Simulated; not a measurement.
## Geometry relaxation, with input and output: GaN

GaN (P6₃mc, 12 atoms in the cell), computed with DFT PBE, scalar-relativistic, plane waves, PAW, no spin polarisation.

The structure derives from a Materials Project entry. It belongs to a series of runs on one base structure; here: 0 of 6 Ga sites taken by Sb, cell and atoms relaxed.

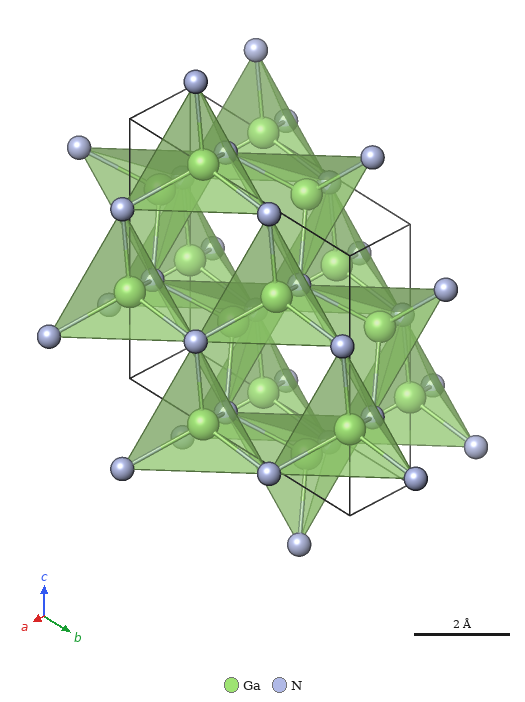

Fig. 1: The input geometry (polyhedral view of the cell of the calculation, seen slightly off an axis; polyhedra are completed across the faces of the cell). An atom can appear more than once, as a periodic image.

### Input file
```yaml
crystal:
  lattice:
    - [0.0, 0.0, -5.2431684113]
    - [-4.8275562239, -2.7871908854, 0.0]
    - [-1.0e-10, 5.5743817708, 0.0]
  atoms:
    - { symbol: Ga, position: [0.5008651367, 0.3333333333, 0.3333333333] }
    - { symbol: Ga, position: [0.5008651367, 0.6666666667, 0.0] }
    - { symbol: Ga, position: [0.5008651367, 0.0, 0.6666666667] }
    - { symbol: Ga, position: [0.0008651367, 0.6666666667, 0.6666666667] }
    - { symbol: Ga, position: [0.0008651367, 0.0, 0.3333333333] }
    - { symbol: Ga, position: [0.0008651367, 0.3333333333, 0.0] }
    - { symbol: "N", position: [0.1241348633, 0.3333333333, 0.3333333333] }
    - { symbol: "N", position: [0.1241348633, 0.6666666667, 0.0] }
    - { symbol: "N", position: [0.1241348633, 0.0, 0.6666666667] }
    - { symbol: "N", position: [0.6241348633, 0.6666666667, 0.6666666667] }
    - { symbol: "N", position: [0.6241348633, 0.0, 0.3333333333] }
    - { symbol: "N", position: [0.6241348633, 0.3333333333, 0.0] }
basis:
  ecutwfc: 420
kpoints:
  mp_grid: { grid: [6, 6, 6] }
hamiltonian:
  xc: pbe
scf:
  occupations: { method: gaussian, width: 0.02 }
output:
  forces: true
  stress: true
  eigenvalues: true
relax:
  adjacent_minimum: "off"
  f_tol: 0.015
  max_steps: 60
  cell: { stress_tol: 0.15 }
```

Hardware: 2 threads of Intel Xeon (Granite Rapids), 32 GiB of memory available, shared host.

Launch command:
```bash
dft run input.yaml --threads 2 --pin off --max-ram 5120MiB --backend cpu --events-out ev --progress --plain --runs-dir out
```

### What the program printed
```
Engine: dft, x86_64-unknown-linux-gnu
Pseudopotentials: kind: paw
Pseudopotential: Ga, paw, valence charge 13, recommended cutoff 420 eV (normal), Ga.paw
Pseudopotential: N, paw, valence charge 5, recommended cutoff 420 eV (normal), N.paw
Functional definition: PBE
  parameter kappa = 0.804
  parameter beta = 0.06672455060314922
  exchange = pbe_x(kappa = kappa, mu = beta*pi^2/3)
  correlation = pbe_c(beta = beta)
Crystal: 12 atoms, lattice volume = 141.097 Å³
Basis set: ecut = 420 eV, 2777 PW (Γ), exchange–correlation on 72×80×80 points (8 copies of the dense FFT grid, shifted against one another)
Bands: 66, of which v1, the nominal top of the filled ones, is band 54 counted from 1 (53 counted from 0)
Symmetry: 36 space group operations
Space group: P63mc (ITA 186), of the structure as read, at distance tolerance 5.2e-5 Å
k-points: 28 of 216 (time reversal used)
Non-local potential: Ga, projectors of the file, l = 0: 2, l = 1: 2, l = 2: 3, l = 3: 1
Non-local potential: N, projectors of the file, l = 0: 2, l = 1: 2, l = 2: 1
PAW form: soft (Blöchl's): semilocal exchange-correlation on the pseudo side does not see the compensation charge
PAW one-centre angular grid: Ga, 590 points (default); XC on 64 Gauss nodes
PAW one-centre angular grid: N, 110 points (default); XC on 64 Gauss nodes
Initial density: superposition of atomic densities (neutral atoms: chi_scale 0, normalization atom), corrected by the library's trained network
Initial wavefunctions: pseudopotential atomic-orbital guess
Functional: x = pbe(κ = 0.804, μ = 0.2195149727645171), c = pbe(β = 0.06672455060314922)
SCF iter   1: F=—  HF=-25007.510996 eV  |F-HF|=—  |Δ(HF+E_count)|=         —  Δρ=8.68e-4  dr2=7.21e-4  ethr=1.77e-3  ⟨swp⟩=6.0  Hψ=6444  notcnv=0  defer=10
preconditioner: auto → Resta (q_TF=auto, 2.609 Å⁻¹)  ε∞=4.9  [insulator: Δε(μ)=1.703 eV  Ē_g=16.378 eV  σ=0.020 eV  W_gap=1.00  n_scr=46 (ndim 8)  ℏωp=32.5 eV  f_vac=0.011  D(μ)=0.00/eV (n_scr^D=0)  ε∞_Penn≈4.9]
SCF iter   2: F=—  HF=-25007.511898 eV  |F-HF|=—  |Δ(HF+E_count)|=   9.02e-4  Δρ=4.02e-4  dr2=9.61e-5  ethr=6.68e-7  ⟨swp⟩=2.4  Hψ=3733  notcnv=0  defer=85
SCF iter   3: F=—  HF=-25007.512244 eV  |F-HF|=—  |Δ(HF+E_count)|=   3.46e-4  Δρ=2.08e-4  dr2=2.88e-5  ethr=8.90e-8  ⟨swp⟩=2.0  Hψ=3041  notcnv=0  defer=85
SCF iter   4: F=—  HF=-25007.512354 eV  |F-HF|=—  |Δ(HF+E_count)|=   1.10e-4  Δρ=6.61e-5  dr2=4.52e-6  ethr=2.67e-8  ⟨swp⟩=2.0  Hψ=3163  notcnv=0  defer=85
SCF iter   5: F=—  HF=-25007.512366 eV  |F-HF|=—  |Δ(HF+E_count)|=   1.18e-5  Δρ=1.92e-5  dr2=2.79e-7  ethr=4.18e-9  ⟨swp⟩=2.0  Hψ=3192  notcnv=0  defer=85
SCF iter   6: F=-25007.512366 eV  HF=-25007.512366 eV  |F-HF|=7.10e-9  |Δ(HF+E_count)|=   7.65e-7  Δρ=2.74e-6  dr2=9.20e-9  ethr=9.26e-11  ⟨swp⟩=8.7  Hψ=7929  notcnv=0
SCF 1 converged in 6 iterations: F = -25007.512366 eV  dr2 = 9.20e-9
  greatest PAW one-centre occupation: 0.995 electrons in one spin orbital (limit 2), on the Ga atom at site 2 (counted from 0), in its partial waves of l = 2
relax step   1: F+E_penalty+E_count = -25007.51236641 eV  Δ(F+E_penalty+E_count) = +0.000e0 eV  max|allowed force component| = 9.486e-5 eV/Å  Δτ_max = 0.0000 Å  P = +0.005 GPa  Ω = 141.097 Å³  (6 SCF iters, dr2 threshold 1.00e-7 eV, accepted)
Initial density: handed on by an earlier stage of this run
Initial wavefunctions: pseudopotential atomic-orbital guess (no wavefunctions were taken with the density)
iter 1 solved again at ethr=2.63e-8 eV; its pass at ethr=3.10e-3 eV (dr2=2.84e-5 eV) is discarded
SCF iter   1: F=—  HF=-25007.512324 eV  |F-HF|=—  |Δ(HF+E_count)|=         —  Δρ=2.82e-6  dr2=9.25e-9  ethr=2.63e-8  ⟨swp⟩=3.0  Hψ=11805  notcnv=0
preconditioner: auto → Resta (q_TF=auto, 2.609 Å⁻¹)  ε∞=4.9  [insulator: Δε(μ)=1.710 eV  Ē_g=16.382 eV  σ=0.020 eV  W_gap=1.00  n_scr=46 (ndim 8)  ℏωp=32.5 eV  f_vac=0.011  D(μ)=0.00/eV (n_scr^D=0)  ε∞_Penn≈4.9]
SCF iter   2: F=—  HF=-25007.512366 eV  |F-HF|=—  |Δ(HF+E_count)|=   4.19e-5  Δρ=2.26e-6  dr2=5.42e-9  ethr=8.57e-12  ⟨swp⟩=2.8  Hψ=3444  notcnv=0
SCF iter   3: F=—  HF=-25007.512366 eV  |F-HF|=—  |Δ(HF+E_count)|=   4.20e-9  Δρ=8.32e-7  dr2=1.13e-9  ethr=5.02e-12  ⟨swp⟩=2.0  Hψ=2964  notcnv=0
SCF iter   4: F=-25007.512366 eV  HF=-25007.512366 eV  |F-HF|=9.46e-11  |Δ(HF+E_count)|=  9.06e-10  Δρ=3.16e-7  dr2=9.83e-11  ethr=1.00e-12  ⟨swp⟩=5.0  Hψ=6696  notcnv=0
SCF 2 converged in 4 iterations: F = -25007.512366 eV  dr2 = 9.83e-11
  greatest PAW one-centre occupation: 0.995 electrons in one spin orbital (limit 2), on the Ga atom at site 5 (counted from 0), in its partial waves of l = 2
relax step   2: F+E_penalty+E_count = -25007.51236642 eV  Δ(F+E_penalty+E_count) = -3.056e-9 eV  max|allowed force component| = 1.019e-4 eV/Å  Δτ_max = 0.0000 Å  P = +0.005 GPa  Ω = 141.097 Å³  stress off target by 5.62e-3 GPa  SCF on the basis re-selected at this cell (its energy is not comparable with the rows above)  (4 SCF iters)
```

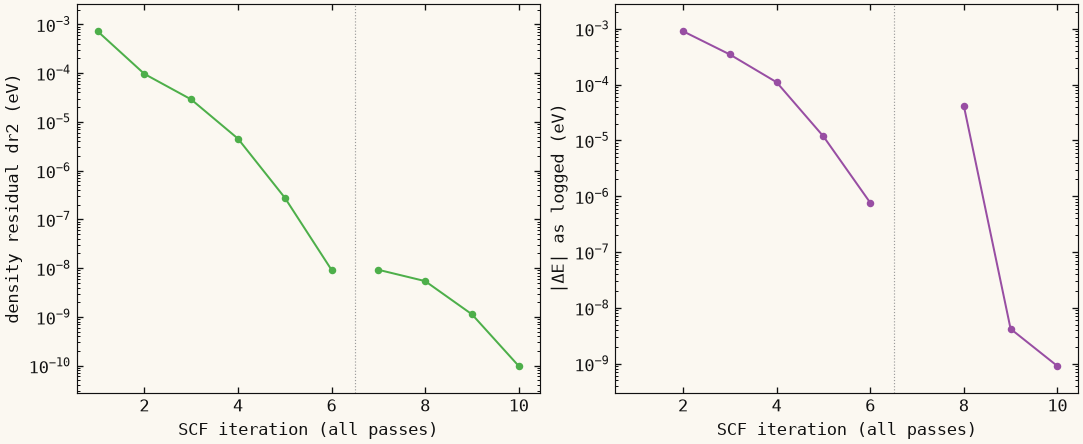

Fig. 2: Convergence of the self-consistent field: density residual dr2 and size of the energy change against the SCF iteration. The dotted lines part the SCF passes of the relaxation: geometry steps, rejected trials and re-solves on a re-selected basis. The passes take 6 and 4 iterations.

```
basis re-selected at this cell: Δ(F+E_penalty+E_count) = -3.056e-9 eV, ΔP = +0.000 GPa vs the last step (what re-selecting the basis moved, of the pressure what is left beyond the Pulay correction that the steps carried, after the strain that the cell walked since its last selection, with what the two solves' SCF thresholds leave and, on support functions, any second-order correction that the steps lacked; it is no measure of the basis error at this ecutwfc). This SCF's stress stands 5.62e-3 GPa from its target on what of the cell is left free (relax.cell.stress_tol is 1.50e-1 GPa) and its largest allowed force component is 1.02e-4 eV/Å (relax.f_tol is 1.50e-2 eV/Å): within both
SCF converged after 4 iterations
Free energy (F): -25007.512366 eV
Harris-Foulkes:  -25007.512366 eV  (|F-HF|=9.46e-11)
Internal energy: -25007.512366 eV  (E = F + TS)
E sigma→0 (E₀):  -25007.512366 eV
Fermi energy:    10.116235 eV
--- Per-component energies (eV) ---
  E_band       = -72.289711
  E_kinetic    = 1476.551591
  E_local      = -11848.999750  (includes V_loc(G=0)·N_el)
  E_nonlocal   = 2846.015294
  E_hartree    = 5440.965183
  E_xc         = -770.411526
  E_vxc        = -801.679357  (∫ρ·V_xc dr)
  E_paw        = -12722.862423  (= ΣΔE_a)
  E_vpaw       = -2626.107793  (= ΣTr[D̂ρ^β])
  E_aug_tail   = 0.000471  (compensation charges beyond the density's cutoff)
  E_ewald      = -9428.771207
  E_smearing   = -0.000000  (= −TS)
  E_closure    = -0.000000  (closes the sum)
  Σ components = -25007.512366   (vs F -25007.512366, Δ=0.00e0)
--- Forces (eV/Å), atoms counted from 1 ---
  atom   1  Ga    -0.00000000     0.00000000     0.00010256
  atom   2  Ga    -0.00000000    -0.00000000     0.00010256
  atom   3  Ga    -0.00000000     0.00000000     0.00010256
  atom   4  Ga     0.00000000    -0.00000000     0.00010256
  atom   5  Ga     0.00000000     0.00000000     0.00010256
  atom   6  Ga     0.00000000    -0.00000000     0.00010256
  atom   7  N      0.00000000    -0.00000000    -0.00010133
  atom   8  N      0.00000000    -0.00000000    -0.00010133
  atom   9  N      0.00000000    -0.00000000    -0.00010133
  atom  10  N     -0.00000000    -0.00000000    -0.00010133
  atom  11  N     -0.00000000     0.00000000    -0.00010133
  atom  12  N     -0.00000000     0.00000000    -0.00010133
  max |Σ_I F_I| component: 7.37e-6 eV/Å
--- Stress (GPa, compression-positive) ---
        0.005620       0.000000       0.000000
        0.000000       0.005620       0.000000
       -0.000000       0.000000       0.003529
  P = ⅓ Tr σ = 0.0049 GPa (0.049 kbar)
--- Band table (eV; the first three rows and the last of 28) ---
  k-point 0: bands = ["-6.4723", "-5.6707", "-5.5630", "-5.5630", "-5.5630", "-5.5630", "-4.2031", "-4.1893", "-4.1893", "-4.1891", "-4.1891", "-4.1339", "-4.1339", "-4.0011", "-4.0011", "-4.0011", "-4.0011", "-3.9881", "-3.9881", "-3.9737", "-3.9737", "-3.9737", "-3.9737", "-3.9608", "-3.9608", "-3.9310", "-3.9310", "-3.8891", "-3.8891", "-3.8714", "-3.8714", "-2.6169", "-2.1929", "-2.1929", "-2.1929", "-2.1929", "2.4006", "4.0086", "4.0086", "4.0086", "4.0086", "4.1774", "4.1774", "6.3924", "6.3924", "6.3924", "6.3924", "6.6378", "6.6378", "8.2653", "8.2653", "9.2248", "9.2610", "9.2610", "10.9714", "13.3283", "14.4431", "14.4431", "16.7964", "16.7964", "16.7964", "16.7964", "17.5588", "17.5588", "18.2815", "18.9262"]
  k-point 1: bands = ["-6.3881", "-5.6506", "-5.6162", "-5.6080", "-5.5393", "-5.5393", "-4.1946", "-4.1808", "-4.1791", "-4.1771", "-4.1575", "-4.1250", "-4.1161", "-4.0573", "-4.0402", "-3.9993", "-3.9958", "-3.9916", "-3.9899", "-3.9814", "-3.9712", "-3.9674", "-3.9641", "-3.9633", "-3.9618", "-3.9140", "-3.9132", "-3.8849", "-3.8848", "-3.8800", "-3.8694", "-2.6090", "-2.5542", "-2.4547", "-2.0776", "-1.9824", "2.5279", "3.4456", "3.7078", "4.0341", "4.1780", "4.8141", "4.9222", "5.6928", "5.9017", "6.8422", "6.9440", "7.0452", "7.0662", "7.6329", "8.0219", "8.5008", "9.1378", "9.1656", "11.7162", "13.8908", "14.6633", "14.7036", "16.1103", "16.1487", "16.5265", "16.9826", "17.1682", "17.3750", "18.0818", "18.3271"]
  k-point 2: bands = ["-6.1700", "-5.7236", "-5.6560", "-5.6052", "-5.5396", "-5.5319", "-4.1640", "-4.1614", "-4.1530", "-4.1528", "-4.1101", "-4.0989", "-4.0903", "-4.0822", "-4.0277", "-4.0221", "-4.0155", "-4.0050", "-3.9970", "-3.9942", "-3.9825", "-3.9599", "-3.9592", "-3.9539", "-3.9520", "-3.9127", "-3.9096", "-3.8896", "-3.8806", "-3.8619", "-3.8586", "-3.1970", "-2.6470", "-2.3818", "-2.1335", "-1.9690", "2.8877", "3.0745", "3.6255", "4.1208", "4.6147", "5.1009", "5.2485", "5.9160", "6.1511", "6.4024", "6.9196", "7.0855", "7.5832", "7.7573", "7.7759", "7.8514", "8.8323", "8.8653", "12.8492", "14.9724", "15.0106", "15.0214", "15.1360", "15.1864", "15.4110", "16.7095", "16.7748", "17.3338", "17.4022", "17.5443"]
  k-point 27: bands = ["-5.6209", "-5.6209", "-5.6209", "-5.6209", "-5.6209", "-5.6209", "-4.1303", "-4.1303", "-4.1303", "-4.1303", "-4.1303", "-4.1303", "-4.0571", "-4.0571", "-4.0571", "-4.0571", "-4.0571", "-4.0571", "-3.9625", "-3.9625", "-3.9625", "-3.9625", "-3.9625", "-3.9625", "-3.8931", "-3.8931", "-3.8931", "-3.8931", "-3.8931", "-3.8931", "-3.0031", "-3.0031", "-3.0031", "-3.0031", "-3.0031", "-3.0031", "3.8928", "3.8928", "3.8928", "3.8928", "3.8928", "3.8928", "7.2480", "7.2480", "7.2480", "7.2480", "7.2480", "7.2480", "7.6963", "7.6963", "7.6963", "7.6963", "7.6963", "7.6963", "14.0288", "14.0288", "14.0288", "14.0288", "14.0288", "14.0288", "16.8517", "16.8517", "16.8517", "16.8517", "16.8517", "16.8517"]
--- Relaxed structure (1 steps of the walk, 1 accepted, 1 SCFs on fresh bases) ---
  F+E_penalty+E_count = -25007.51236642 eV   max|allowed force component| = 1.019e-4 eV/Å   (the final SCF, on the basis selected at the relaxed cell)
  cell:  # Å, volume = 141.0970 Å³
    - [0.0, 0.0, -5.2431684113]
    - [-4.8275562239028424, -2.787190885456094, 0.0]
    - [-5.000004694111171e-11, 5.574381770825585, 0.0]
  atoms:
    - { symbol: Ga, position: [0.5008651367, 0.33333333333333326, 0.33333333333333326] }
    - { symbol: Ga, position: [0.5008651367, 0.6666666666666666, 0.0] }
    - { symbol: Ga, position: [0.5008651367, 8.077935669463161e-28, 0.6666666666666666] }
    - { symbol: Ga, position: [0.0008651366999999999, 0.6666666666666665, 0.6666666666666665] }
    - { symbol: Ga, position: [0.0008651366999999999, 4.0389678347315804e-28, 0.3333333333333333] }
    - { symbol: Ga, position: [0.0008651366999999999, 0.3333333333333333, 0.0] }
    - { symbol: N, position: [0.1241348633, 0.33333333333333326, 0.33333333333333326] }
    - { symbol: N, position: [0.1241348633, 0.6666666666666666, 0.0] }
    - { symbol: N, position: [0.1241348633, 8.077935669463161e-28, 0.6666666666666666] }
    - { symbol: N, position: [0.6241348633, 0.6666666666666665, 0.6666666666666665] }
    - { symbol: N, position: [0.6241348633, 4.0389678347315804e-28, 0.3333333333333333] }
    - { symbol: N, position: [0.6241348633, 0.3333333333333333, 0.0] }
```

### Trajectory as extended XYZ (Å, eV, eV/Å), 2 frames, from step=1 to step=2
```
12
Lattice="0.0000 0.0000 -5.2432 -4.8276 -2.7872 0.0000 0.0000 5.5744 0.0000" Properties=species:S:1:pos:R:3:forces:R:3 step=1 energy=-25007.51237 pressure_GPa=0.00
Ga   -1.6092    0.9291   -2.6261    0.0000   0.0000   0.0001
Ga   -3.2184   -1.8581   -2.6261    0.0000   0.0000   0.0001
Ga    0.0000    3.7163   -2.6261    0.0000   0.0000   0.0001
Ga   -3.2184    1.8581   -0.0045    0.0000   0.0000   0.0001
Ga    0.0000    1.8581   -0.0045    0.0000   0.0000   0.0001
Ga   -1.6092   -0.9291   -0.0045    0.0000   0.0000   0.0001
N    -1.6092    0.9291   -0.6509    0.0000   0.0000  -0.0001
N    -3.2184   -1.8581   -0.6509    0.0000   0.0000  -0.0001
N     0.0000    3.7163   -0.6509    0.0000   0.0000  -0.0001
N    -3.2184    1.8581   -3.2724    0.0000   0.0000  -0.0001
N     0.0000    1.8581   -3.2724    0.0000   0.0000  -0.0001
N    -1.6092   -0.9291   -3.2724    0.0000   0.0000  -0.0001
12
Lattice="0.0000 0.0000 -5.2432 -4.8276 -2.7872 0.0000 0.0000 5.5744 0.0000" Properties=species:S:1:pos:R:3:forces:R:3 step=2 energy=-25007.51237 pressure_GPa=0.00
Ga   -1.6092    0.9291   -2.6261    0.0000   0.0000   0.0001
Ga   -3.2184   -1.8581   -2.6261    0.0000   0.0000   0.0001
Ga    0.0000    3.7163   -2.6261    0.0000   0.0000   0.0001
Ga   -3.2184    1.8581   -0.0045    0.0000   0.0000   0.0001
Ga    0.0000    1.8581   -0.0045    0.0000   0.0000   0.0001
Ga   -1.6092   -0.9291   -0.0045    0.0000   0.0000   0.0001
N    -1.6092    0.9291   -0.6509    0.0000   0.0000  -0.0001
N    -3.2184   -1.8581   -0.6509    0.0000   0.0000  -0.0001
N     0.0000    3.7163   -0.6509    0.0000   0.0000  -0.0001
N    -3.2184    1.8581   -3.2724    0.0000   0.0000  -0.0001
N     0.0000    1.8581   -3.2724    0.0000   0.0000  -0.0001
N    -1.6092   -0.9291   -3.2724    0.0000   0.0000  -0.0001
```

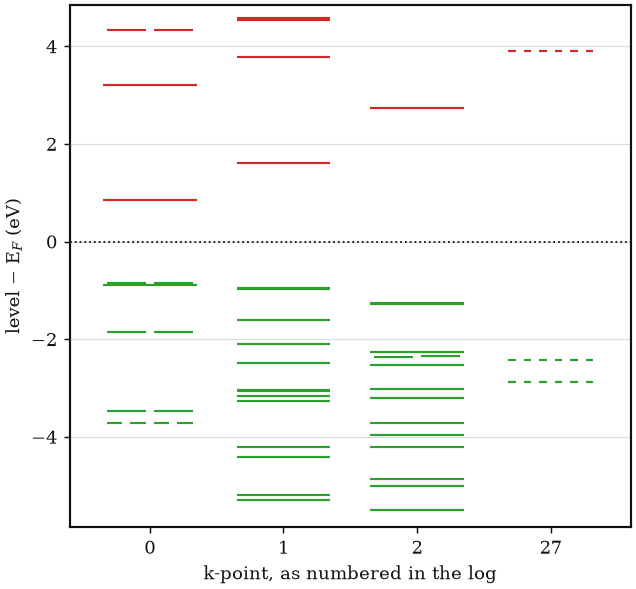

Fig. 3: Kohn–Sham levels near the Fermi level (dotted) at the few k-points that the log prints; levels within 0.02 eV of each other stand side by side. Among these points the highest filled and lowest empty levels are 1.71 eV apart, which is the gap on the mesh.

### Results in brief

| quantity | value |
| --- | --- |
| outcome | converged |
| space group (tolerance 0.01 Å) | P6₃mc (186) |
| electrons treated | 108 |
| free energy | −25007.5124 eV |
| Fermi energy | 10.116 eV |
| gap on the k-point mesh | 1.71 eV |
| pressure | 0.00 GPa |
| final volume | 141.10 Å³ |
| largest force (length of the vector) at the end | under 0.001 eV/Å |
| final cell | a = 5.243 Å, b = 5.574 Å, c = 5.574 Å, α = 120.00°, β = 90.00°, γ = 90.00° |
| wall time | 12 s (CPU time 23 s) |
| peak memory | 0.59 GiB |
